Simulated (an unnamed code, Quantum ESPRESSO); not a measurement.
## ZnSe (Stilleite): third-order response

Which lines does ZnSe (Stilleite) show in Raman and infrared spectra?

Program: Quantum ESPRESSO 8.0 development, patched. Level of theory: DFT LDA, scalar-relativistic, plane waves, PseudoDojo norm-conserving pseudopotentials. Results are calculated unless marked as measured.

**What experiment says.**

For ZnSe, zincblende (pure ZnSe, earlier work), “Phonon-based partition of (ZnSe-like) semiconductor mixed crystals on approach to their pressure-induced structural transition” (2020, arxiv:2008.07187) quotes earlier work: Raman mode (TO) about 207 cm⁻¹ [Literature Raman frequency quoted as a normalising parameter in the cross-section model].

**1. Set-up**

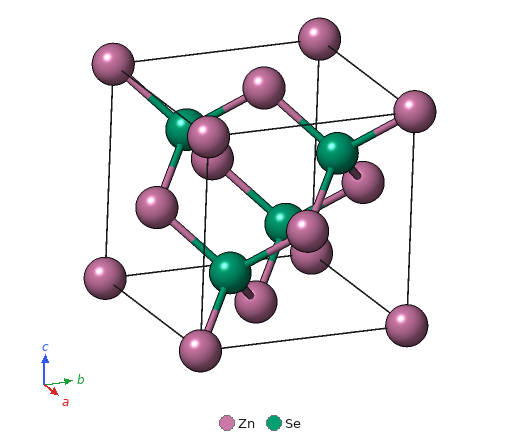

The starting structure, seen slightly off an axis (zinc pink, selenium teal). This picture shows the conventional cell, with its axes. Bonds to atoms that aren't drawn are left out. Some periodic images of atoms are drawn too.

**2. A probe with smearing**

A cheap run with smearing and empty bands tells whether the crystal has a gap, which decides between fixed occupations and smearing later on.

Contents of probe.in:

```
&control
   calculation = 'scf'
   prefix = 'x'
   outdir = './tmp'
   pseudo_dir = './pseudo'
   tprnfor = .true.
   tstress = .true.
   verbosity = 'high'
/
&system
   ibrav = 0
   nat = 2
   ntyp = 2
   ecutwfc = 86.0
   occupations = 'smearing'
   smearing = 'gaussian'
   degauss = 0.01
/
&electrons
   conv_thr = 1.0d-07
   mixing_beta = 0.7
   electron_maxstep = 100
/
ATOMIC_SPECIES
 Zn     65.3800  Zn.upf
 Se     78.9710  Se.upf
CELL_PARAMETERS angstrom
    -2.833800000    0.000000000    2.833800000
     0.000000000    2.833800000    2.833800000
    -2.833800000    2.833800000    0.000000000
ATOMIC_POSITIONS crystal
 Zn     0.000000000   0.000000000   0.000000000
 Se     0.250000000   0.250000000   0.250000000
K_POINTS automatic
 6 6 6 0 0 0
```

Launch:

```
> OMP_NUM_THREADS=1 mpirun -n 8 pw.x -nk 8 -in probe.in > probe.out
```

The log of the run:

```text
[banners, grids, parts of the stress and lines that vanish by symmetry left out]
Program PWSCF v.8.0dev
     WARNING: in Zn.upf r*V + 2Z of the local potential grows by 2.5E-04 Ry bohr beyond 6 bohr.
     This is noise, and it is removed from  9.08 to  12.95 bohr, as mend_local_tail asks.
[...]
kinetic-energy cutoff     =      86.0000  Ry
     charge density cutoff     =     344.0000  Ry
     scf convergence threshold =      1.0E-07
[...]
Exchange-correlation= SLA-PW-NOGX-NOGC
                           (   1   4   0   0   0   0   0)
[...]
24 Sym. Ops. (no inversion) found
[...]
(     0          1          0      )
                  (     0          0          1      )
[...]
(  0.0000000  1.0000000  0.0000000 )
                  (  0.0000000  0.0000000  1.0000000 )
[...]
(  0.0000000  1.0000000  0.0000000 )
[...]
(    -1          0          1      )
                  (    -1          0          0      )
[...]
(  0.0000000  0.0000000  1.0000000 )
                  (  0.0000000 -1.0000000  0.0000000 )
[...]
number of k points=    16  Gaussian smearing, width (Ry)=  0.0100
[...]
End of self-consistent calculation
[...]
the Fermi energy is     8.5927 ev
!    total energy              =    -660.30250156 Ry
[...]
convergence has been achieved in   7 iterations
[...]
atom    1 type  1   force =    -0.00000000    0.00000000   -0.00000000
     atom    2 type  2   force =     0.00000000    0.00000000   -0.00000000
[...]
Total force =     0.000000     Total SCF correction =     0.000000
[...]
total   stress  (Ry/bohr**3)                   (kbar)     P=      -34.41
[...]
XML data file, charge density, pseudopotentials, collected wavefunctions

   JOB DONE.
```

It took 4.6 s on 8 MPI ranks of Intel Xeon at 2.70GHz, shared host.

Read from the output:

```yaml
volume_per_atom: 22.76 Å³
pressure: -3.441 GPa
gap_on_the_k_mesh: 1.028 eV
```

A gap of 1.0 eV opens on this mesh, so the crystal is taken as an insulator; the start stands at -3.4 GPa.

**3. Relaxing the cell and atoms**

The harmonic expansion starts where the forces on the atoms vanish, and stress shifts the frequencies, so cell and atoms are relaxed with tight thresholds.

Contents of relax.in:

```
&control
   calculation = 'vc-relax'
   prefix = 'x'
   outdir = './tmp'
   pseudo_dir = './pseudo'
   tprnfor = .true.
   tstress = .true.
   forc_conv_thr = 2.0d-05
   etot_conv_thr = 1.0d-07
   nstep = 40
/
&system
   ibrav = 0
   nat = 2
   ntyp = 2
   ecutwfc = 86.0
   occupations = 'fixed'
   nbnd = 20
/
&electrons
   conv_thr = 1.0d-11
   mixing_beta = 0.7
   electron_maxstep = 100
/
&ions
/
&cell
   press_conv_thr = 0.2
/
ATOMIC_SPECIES
 Zn     65.3800  Zn.upf
 Se     78.9710  Se.upf
CELL_PARAMETERS angstrom
    -2.833800000    0.000000000    2.833800000
     0.000000000    2.833800000    2.833800000
    -2.833800000    2.833800000    0.000000000
ATOMIC_POSITIONS crystal
 Zn     0.000000000   0.000000000   0.000000000
 Se     0.250000000   0.250000000   0.250000000
K_POINTS automatic
 10 10 10 0 0 0
```

Launch:

```
> OMP_NUM_THREADS=1 mpirun -n 8 pw.x -nk 8 -in relax.in > relax.out
```

The log of the run:

```text
[banners, grids, parts of the stress and lines that vanish by symmetry left out]
[banner, memory and clock lines left out]
Program PWSCF v.8.0dev

[...]
kinetic-energy cutoff     =      86.0000  Ry
     charge density cutoff     =     344.0000  Ry
     scf convergence threshold =      1.0E-11
[...]
energy convergence thresh.=      1.0E-07
     force convergence thresh. =      2.0E-05
     press convergence thresh. =      2.0E-01
     Exchange-correlation= SLA-PW-NOGX-NOGC
                           (   1   4   0   0   0   0   0)
[...]
24 Sym. Ops. (no inversion) found
[...]
number of k points=    47
[...]
End of self-consistent calculation
[...]
highest occupied, lowest unoccupied level (ev):     8.0649    9.0955
!    total energy              =    -660.30301276 Ry
[...]
convergence has been achieved in  10 iterations
[...]
atom    1 type  1   force =    -0.00000000   -0.00000000   -0.00000000
     atom    2 type  2   force =    -0.00000000   -0.00000000    0.00000000
     Total force =     0.000000     Total SCF correction =     0.000000
[...]
total   stress  (Ry/bohr**3)                   (kbar)     P=      -34.38
[...]
number of bfgs steps    =   0
[...]
CELL_PARAMETERS (angstrom)
[...]
ATOMIC_POSITIONS (crystal)
Zn               0.0000000000       -0.0000000000        0.0000000000
Se               0.2500000000        0.2500000000        0.2500000000
[...]
New effective cutoffs (rho, wfc):  346.83   87.01
[...]
End of self-consistent calculation
[...]
highest occupied, lowest unoccupied level (ev):     8.3365    9.4375
!    total energy              =    -660.30408081 Ry
[...]
convergence has been achieved in   6 iterations
[...]
atom    1 type  1   force =     0.00000000    0.00000000    0.00000000
     atom    2 type  2   force =    -0.00000000    0.00000000   -0.00000000
     Total force =     0.000000     Total SCF correction =     0.000000
[...]
total   stress  (Ry/bohr**3)                   (kbar)     P=      -24.16
[...]
number of bfgs steps    =   1
[...]
CELL_PARAMETERS (angstrom)
[...]
ATOMIC_POSITIONS (crystal)
Zn               0.0000000000       -0.0000000000        0.0000000000
Se               0.2500000000        0.2500000000        0.2500000000
[...]
New effective cutoffs (rho, wfc):  353.03   88.56
[...]
End of self-consistent calculation
[...]
highest occupied, lowest unoccupied level (ev):     8.7571    9.9665
!    total energy              =    -660.30493084 Ry
[...]
convergence has been achieved in  10 iterations
[...]
atom    1 type  1   force =    -0.00000000   -0.00000000    0.00000000
     atom    2 type  2   force =     0.00000000    0.00000000    0.00000000
     Total force =     0.000000     Total SCF correction =     0.000000
[...]
total   stress  (Ry/bohr**3)                   (kbar)     P=       -7.02
[...]
number of bfgs steps    =   2
[...]
CELL_PARAMETERS (angstrom)
[...]
ATOMIC_POSITIONS (crystal)
[...]
New effective cutoffs (rho, wfc):  355.55   89.20
[...]
End of self-consistent calculation
[...]
highest occupied, lowest unoccupied level (ev):     8.9299   10.1837
!    total energy              =    -660.30500106 Ry
[...]
convergence has been achieved in   8 iterations
[...]
atom    1 type  1   force =     0.00000000   -0.00000000    0.00000000
     atom    2 type  2   force =     0.00000000    0.00000000   -0.00000000
     Total force =     0.000000     Total SCF correction =     0.000000
[...]
total   stress  (Ry/bohr**3)                   (kbar)     P=        0.49
[...]
number of bfgs steps    =   3
[...]
CELL_PARAMETERS (angstrom)
[...]
ATOMIC_POSITIONS (crystal)
[...]
New effective cutoffs (rho, wfc):  355.39   89.16
[...]
End of self-consistent calculation
[...]
highest occupied, lowest unoccupied level (ev):     8.9187   10.1696
!    total energy              =    -660.30500139 Ry
[...]
convergence has been achieved in   6 iterations
[...]
atom    1 type  1   force =     0.00000000    0.00000000    0.00000000
     atom    2 type  2   force =     0.00000000    0.00000000    0.00000000
     Total force =     0.000000     Total SCF correction =     0.000000
[...]
total   stress  (Ry/bohr**3)                   (kbar)     P=       -0.01
[...]
number of bfgs steps    =   4
[...]
small trust_radius: resetting bfgs history
[...]
CELL_PARAMETERS (angstrom)
[...]
ATOMIC_POSITIONS (crystal)
[...]
New effective cutoffs (rho, wfc):  355.39   89.16
[...]
End of self-consistent calculation
[...]
highest occupied, lowest unoccupied level (ev):     8.9188   10.1696
!    total energy              =    -660.30500139 Ry
[...]
convergence has been achieved in   2 iterations
[...]
atom    1 type  1   force =     0.00000000    0.00000000    0.00000000
     atom    2 type  2   force =     0.00000000    0.00000000    0.00000000
     Total force =     0.000000     Total SCF correction =     0.000000
[...]
total   stress  (Ry/bohr**3)                   (kbar)     P=       -0.01
[...]
bfgs converged in   6 scf cycles and   5 bfgs steps
[...]
End of BFGS Geometry Optimization
     Final enthalpy           =    -660.3050013888 Ry
     File ./tmp/x.bfgs deleted, as requested
[...]
CELL_PARAMETERS (angstrom)
[...]
ATOMIC_POSITIONS (crystal)
Zn               0.0000000000       -0.0000000000       -0.0000000000
Se               0.2500000000        0.2500000000        0.2500000000
[...]
Final scf calculation at the relaxed structure.
[...]
kinetic-energy cutoff     =      86.0000  Ry
     charge density cutoff     =     344.0000  Ry
     scf convergence threshold =      1.0E-13
[...]
press convergence thresh. =      2.0E-01
     Exchange-correlation= SLA-PW-NOGX-NOGC
                           (   1   4   0   0   0   0   0)
[...]
24 Sym. Ops. (no inversion) found
[...]
number of k points=    47
[...]
End of self-consistent calculation
[...]
highest occupied, lowest unoccupied level (ev):     8.9188   10.1697
!    total energy              =    -660.30499322 Ry
[...]
convergence has been achieved in  11 iterations
[...]
atom    1 type  1   force =     0.00000000    0.00000000   -0.00000000
     atom    2 type  2   force =     0.00000000    0.00000000    0.00000000
     Total force =     0.000000     Total SCF correction =     0.000000
[...]
total   stress  (Ry/bohr**3)                   (kbar)     P=       -0.01
[...]
XML data file, charge density, pseudopotentials, collected wavefunctions
```

It took 66 s on 8 MPI ranks; 8.8 min of CPU time.

The steps of the relaxation:

| step | energy less that of the first step (eV) | largest force (eV/Å) | pressure (GPa) | volume (Å³) |
| --- | --- | --- | --- | --- |
| 1 | 0.0000 | 0.0000 | -3.44 | 45.51 |
| 2 | -0.0145 | 0.0000 | -2.42 | 44.72 |
| 3 | -0.0261 | 0.0000 | -0.70 | 43.55 |
| 4 | -0.0271 | 0.0000 | 0.05 | 43.08 |
| 5 | -0.0271 | 0.0000 | 0.00 | 43.11 |
| 6 | -0.0271 | 0.0000 | 0.00 | 43.11 |
| 7 | -0.0269 | 0.0000 | 0.00 | 43.11 |

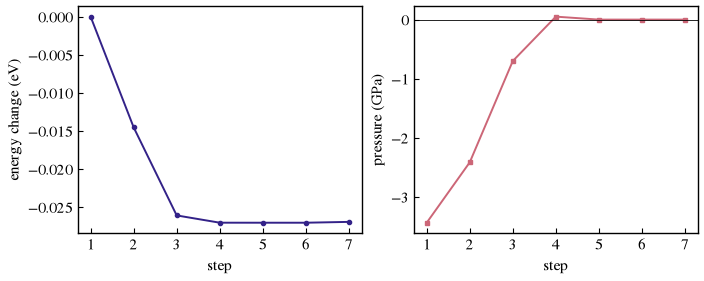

Energy and pressure along the relaxation.

| conventional cell, symmetrised | before | after | change |
| --- | --- | --- | --- |
| a (Å) | 5.668 | 5.566 | -1.8 % |
| b (Å) | 5.668 | 5.566 | -1.8 % |
| c (Å) | 5.668 | 5.566 | -1.8 % |
| volume (Å³/atom) | 22.76 | 21.56 | -5.3 % |

Final coordinates:

```
CELL_PARAMETERS angstrom
-2.78310 0.00000 2.78310
0.00000 2.78310 2.78310
-2.78310 2.78310 0.00000
ATOMIC_POSITIONS crystal
Zn 0.00000 0.00000 0.00000
Se 0.25000 0.25000 0.25000
```

The last row of the table of steps is pw.x's closing run on a basis chosen anew for the final cell, so its energy can jump.

Read from the output:

| Quantity | Value |
| --- | --- |
| volume per atom | 21.56 Å³ |
| pressure | -0.001 GPa |
| gap on the k-mesh | 1.251 eV |

The volume changes by -5.3 % from the cell with which this run began.

**4. Ground state**

The response is built on this ground state, so it is converged far tighter than an energy would need. With a gap, occupations are fixed, which also allows the response to an electric field.

Contents of scf.in:

```
&control
   calculation = 'scf'
   prefix = 'x'
   outdir = './tmp'
   pseudo_dir = './pseudo'
   tprnfor = .true.
   tstress = .true.
/
&system
   ibrav = 0
   nat = 2
   ntyp = 2
   ecutwfc = 86.0
   occupations = 'fixed'
   nbnd = 20
/
&electrons
   conv_thr = 1.0d-12
   mixing_beta = 0.7
   electron_maxstep = 100
/
ATOMIC_SPECIES
 Zn     65.3800  Zn.upf
 Se     78.9710  Se.upf
CELL_PARAMETERS angstrom
    -2.783104566    0.000000000    2.783104566
     0.000000000    2.783104566    2.783104566
    -2.783104566    2.783104566    0.000000000
ATOMIC_POSITIONS crystal
 Zn     0.000000000   0.000000000   0.000000000
 Se     0.250000000   0.250000000   0.250000000
K_POINTS automatic
 12 12 12 0 0 0
```

Launch:

```
> OMP_NUM_THREADS=1 mpirun -n 8 pw.x -nk 8 -in scf.in > scf.out
```

The log of the run:

```text
[banners, grids, parts of the stress and lines that vanish by symmetry left out]
[banner, memory and clock lines left out]
Program PWSCF v.8.0dev

[...]
kinetic-energy cutoff     =      86.0000  Ry
     charge density cutoff     =     344.0000  Ry
     scf convergence threshold =      1.0E-12
[...]
Exchange-correlation= SLA-PW-NOGX-NOGC
                           (   1   4   0   0   0   0   0)
[...]
24 Sym. Ops. (no inversion) found
[...]
number of k points=    72
[...]
End of self-consistent calculation
[...]
highest occupied, lowest unoccupied level (ev):     8.9186   10.1696
!    total energy              =    -660.30500395 Ry
[...]
convergence has been achieved in  11 iterations
[...]
atom    1 type  1   force =     0.00000000   -0.00000000   -0.00000000
     atom    2 type  2   force =     0.00000000    0.00000000    0.00000000
     Total force =     0.000000     Total SCF correction =     0.000000
[...]
total   stress  (Ry/bohr**3)                   (kbar)     P=       -0.00
[...]
XML data file, charge density, pseudopotentials, collected wavefunctions
```

It took 24 s on 8 MPI ranks; 3.1 min of CPU time.

Read from the output:

- pressure: 0 GPa

The cell stands at 0 GPa, close enough for phonons.

[end of part 1 of 3]

[Host names and launcher messages were left out of these logs when they were recorded.]

[Logs are printed without paths, hosts, clocks, repeated set-up lines and the standing remarks that a program may print on its own settings, such as how far it seeks lower states.]

[Hosts, paths, dates, database ids (printed as entryN), source tags and the programs' standing remarks are cut or masked in the printed files.]
